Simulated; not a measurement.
# Relaxation around Y on the Mg site in MgO

Y on the Mg site in MgO, a crystal with space group Fm3̄m: charge state −1, in a supercell of 54 atoms. The atoms were relaxed with r²SCAN.

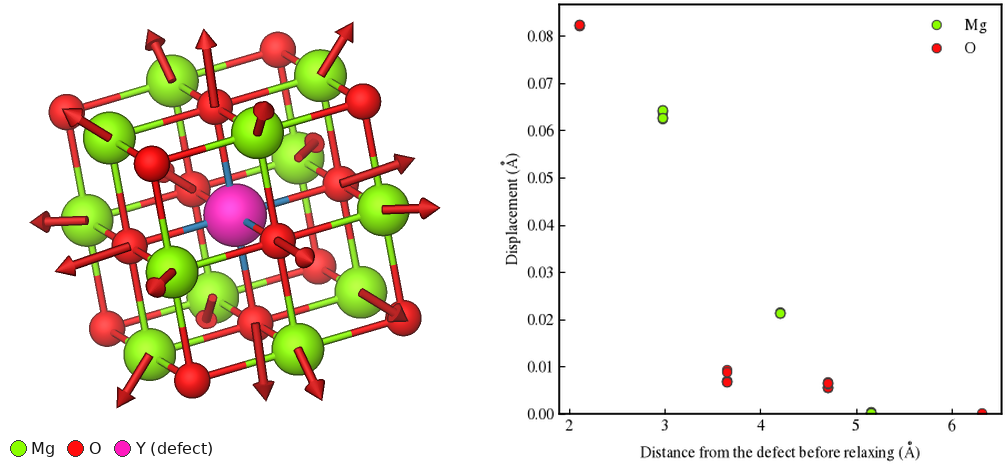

Left: the surroundings of the defect before relaxing, with arrows 18 times as long as the displacements. Right: how far each other atom moves.

The nearest neighbours of the Y atom are six O. Their distance from it grows from 2.10 to 2.19 Å on average. The largest displacement of another atom is 0.08 Å; beyond 4.5 Å, half the shortest distance between a defect and its periodic image, no atom moves by more than 0.01 Å.

Cost of the run (relaxation of atoms, r2SCAN, YMg26O27, 54 atoms, charge -1, k-mesh 1×1×1, cutoff 500 eV): 52 s of wall time on 4 threads of Arm Neoverse V2, shared host.
